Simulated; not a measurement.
# ε₂ of KCl: r²SCAN, PBEsol and PBE compared

Sylvite (KCl) in the cubic space group Fm3̄m, a = 6.293 Å. The same cell was run with r²SCAN, PBEsol and PBE on 10 × 10 × 10 k-points with the bands interpolated in between, from independent transitions between the bands. The plot shows ε₂.

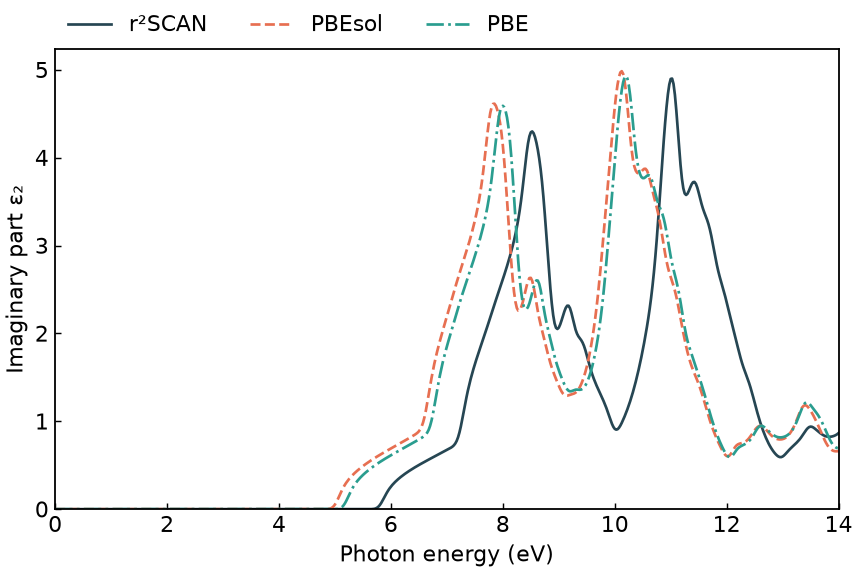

| functional | smallest vertical gap (eV) | ε∞ |
| --- | --- | --- |
| r²SCAN | 5.83 | 2.43 |
| PBEsol | 5.03 | 2.61 |
| PBE | 5.19 | 2.57 |

r²SCAN opens the widest vertical gap, 5.83 eV, 0.80 eV more than PBEsol, and has the lowest ε∞. No excitons are included, and in a crystal with so wide a gap they dominate the measured onset. Local fields are left out. All of these functionals as a rule give too small a gap.

Unless a measurement is named, the values are calculated.

Run times and hardware (SCF, optical response and bands, KCl, 2 atoms, k-mesh 6×6×6, dense mesh 10×10×10), all on 4 threads of Intel Xeon 6975P-C (Granite Rapids), shared host:

| level | cutoff | wall time |
| --- | --- | --- |
| PBEsol | 420 eV | 3.3 s |
| r2SCAN | 500 eV | 6 s |
| PBE | 420 eV | 3 s |
